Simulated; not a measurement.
AuC₈ (slab)

The calculation's input:

```
crystal:
  lattice:
    - [4.9313048819, 0.0, 0.0]
    - [-2.4656524409, 4.2706353015, 0.0]
    - [0.0, 0.0, 17.0000331942]
  atoms:
    - { symbol: C, position: [0.3333333333, 0.1666666667, 0.2352956108] }
    - { symbol: C, position: [0.3333333333, 0.6666666667, 0.2352956108] }
    - { symbol: C, position: [0.8333333333, 0.1666666667, 0.2352956108] }
    - { symbol: C, position: [0.8333333333, 0.6666666667, 0.2352956108] }
    - { symbol: C, position: [0.1666666667, 0.3333333333, 0.2352936582] }
    - { symbol: C, position: [0.1666666667, 0.8333333333, 0.2352936582] }
    - { symbol: C, position: [0.6666666667, 0.3333333333, 0.2352936582] }
    - { symbol: C, position: [0.6666666667, 0.8333333333, 0.2352936582] }
    - { symbol: Au, position: [0.7777777778, -0.2777777778, 0.4629422251], spin: 1.0 }
basis:
  ecutwfc: 420
kpoints:
  mp_grid: { grid: [6, 6, 1] }
hamiltonian:
  xc: pbe
  pseudopotentials: { kind: paw, paw: { folder: soft_1 } }
  dispersion: d3bj
scf:
  occupations: { method: gaussian, width: 0.1 }
output:
  forces: true
  eigenvalues: true
  populations: true
  write_density: true
  write_potential: true
  elf: true
  volumetric_format: npy
magnetization:
  spin_polarized: true
efield:
  axis: 3
  dipole_correction: true
  ramp_width: 0.04
```

Command:

```sh
dft run input.yaml --threads 1 --pin off --max-ram 3072MiB --backend cpu --events-out ev --progress --plain --runs-dir out
```

A point of a scan over the structure, not its minimum; PAW files of the earlier set (soft_1); the program warned that a starting moment wasn't kept; spin-polarised, but the moments vanished.

Computed with DFT PBE+D3(BJ), scalar-relativistic, plane waves, PAW.

Core electrons are frozen (PAW), and the valence fields are smoothed inside the atomic spheres.

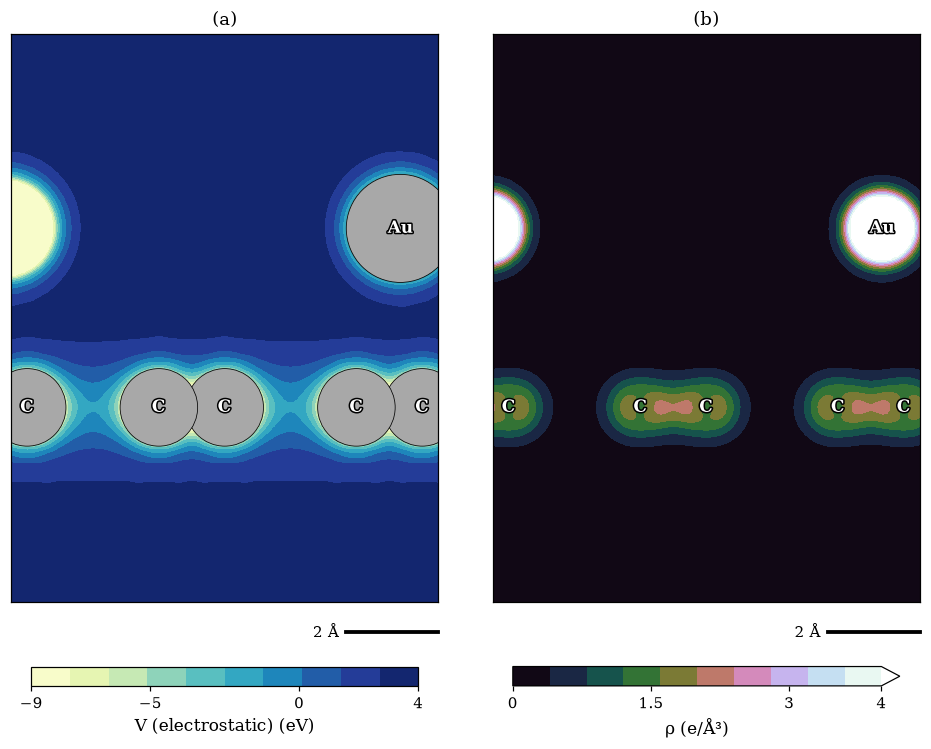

Figure 1. (a) electrostatic potential energy of an electron; (b) valence pseudo-density on the (110) plane of the calculation cell, a cut from vacuum to vacuum. Grey discs cover the atomic cores in the potential map.

### What do the fields say about this system?

Atoms in the plane: C and Au.
C–C (1.42 Å): ρ at the midpoint is about 2 e/Å³.
Au–C (3.90 Å): ρ is about 0.03 e/Å³ halfway, with its minimum of 0.02 e/Å³ about 2.1 Å from Au.
Au–C (3.98 Å): the density is about 0.03 e/Å³ at the midpoint.
The density dies away to nearly zero in the vacuum.

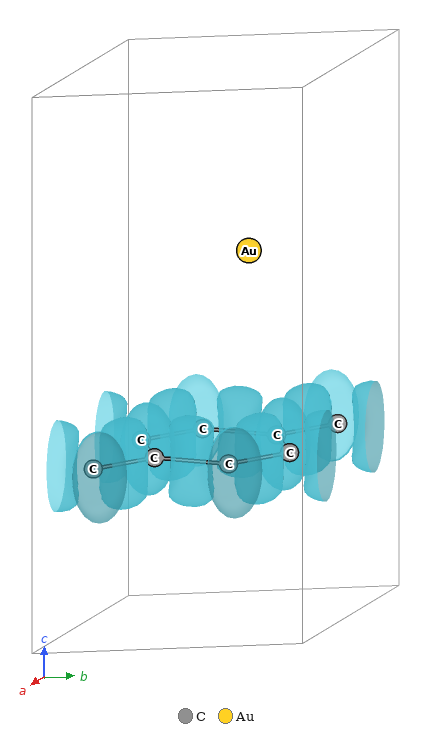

Figure 2. Isosurface of the ELF at 0.7 (cyan), seen slightly off an axis. Only the valence region is drawn (cores and ρ < 0.01 e/Å³ removed). Sticks mark near contacts.

### Identify the bonds, lone pairs and shells in this picture.

At this value the surface marks out twelve regions between bonded C–C atoms, counted in one cell of 9 atoms. Counts are for one cell; the picture repeats the cell along the surface. Along the contacts the grid gives the following. C–C (1.42 Å): the ELF peaks at about 0.95 between the atoms. Au–C (3.90 Å): the ELF is about 0.05 at the midpoint; no localised pair shows between them.

### Does the calculation make it a metal, or give it a gap?

It is metallic or semimetallic at this level of theory: no gap opens.

Run time: the PBE+D3(BJ) single point behind this (9 atoms in its input) took 70 s of wall time on one thread of Arm Neoverse V1, with a peak memory of 0.62 GiB. The host was shared, and the program was a development build.
